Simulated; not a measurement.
# Light absorbed by a sheet of MgCl₂

A sheet of MgCl₂, a = 3.675 Å in the plane. Its cell was built from a single layer of CdCl₂, with all Cd replaced by Mg. The response was computed with r²SCAN, for independent particles, on a mesh of 15 × 15 × 1 k-points, with Gaussian lines of 0.08 eV full width, widened afterwards by a Gaussian of 0.20 eV. The curve is for a free sheet in a vacuum, with light falling on it at a right angle.

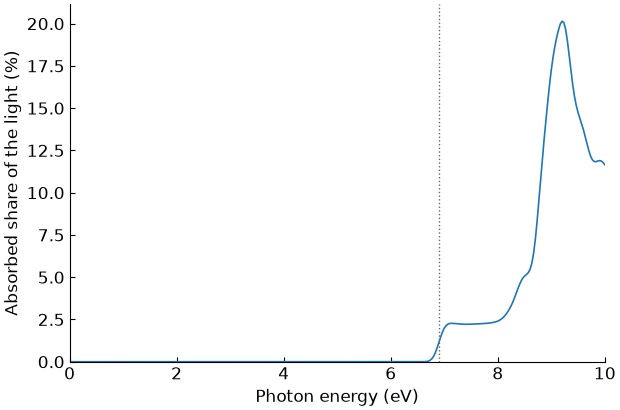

The dotted line marks the smallest vertical gap on the mesh, 6.91 eV. In the range drawn absorption is strongest at 9.2 eV, where the sheet takes up 20.1 % of the light.

The attraction between electron and hole, which binds excitons especially strongly in sheets, is left out. Local fields are left out too. r²SCAN as a rule gives too small a gap, which the missing attraction, strong in sheets, offsets in part. Whether the sheet is stable in this form isn't tested.

Cost of the run (SCF and optical response, r2SCAN, MgCl2, 3 atoms, k-mesh 8×8×1, cutoff 500 eV, dense mesh 15×15×1): 16 s of wall time on 4 threads of AMD EPYC 9R45 (Zen 5), shared host.
